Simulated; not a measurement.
# Real and imaginary parts of ε for AlP

AlP (space group F4̄3m, No. 216), with a = 5.451 Å. The run used PBE and spin–orbit coupling, from independent transitions between the bands, on a mesh of 10 × 10 × 10 k-points, with Gaussian lines of 0.33 eV full width.

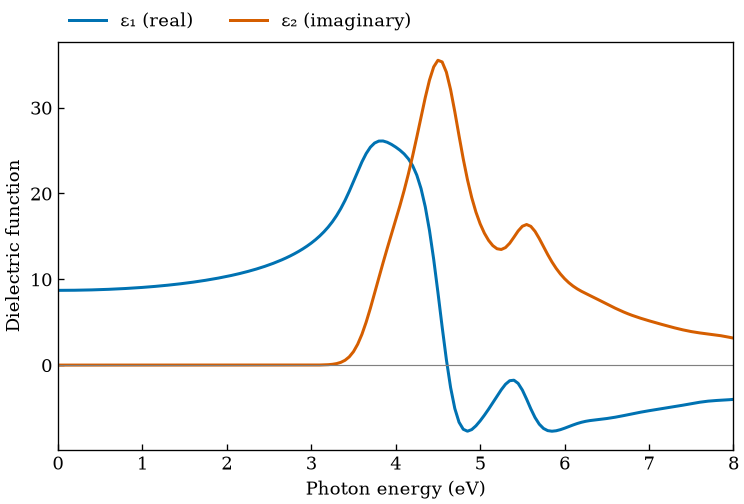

## Exercises

1. What refractive index does the plot give for light well below the gap?
2. At which photon energy is ε₂ largest?

## Answers

1. √8.71 = 2.95.
2. At 4.5 eV.

Small bumps, above all near the onset, can be left over from the k-mesh. Excitons are missing, so measured absorption is stronger near its onset. Local fields are left out too. The smallest gap of all, 1.68 eV on the mesh, is indirect; the weak absorption that sets in there needs phonons and is missing here. PBE as a rule gives too small gaps, so direct absorption probably starts at a higher energy in the real crystal.

Values given without a source come from calculations.

Run time: 47 s on 2 threads of Arm Neoverse V1, shared host (SCF and optical response, PBE, spin-orbit, AlP, 2 atoms, k-mesh 7×7×7, cutoff 420 eV, dense mesh 10×10×10).
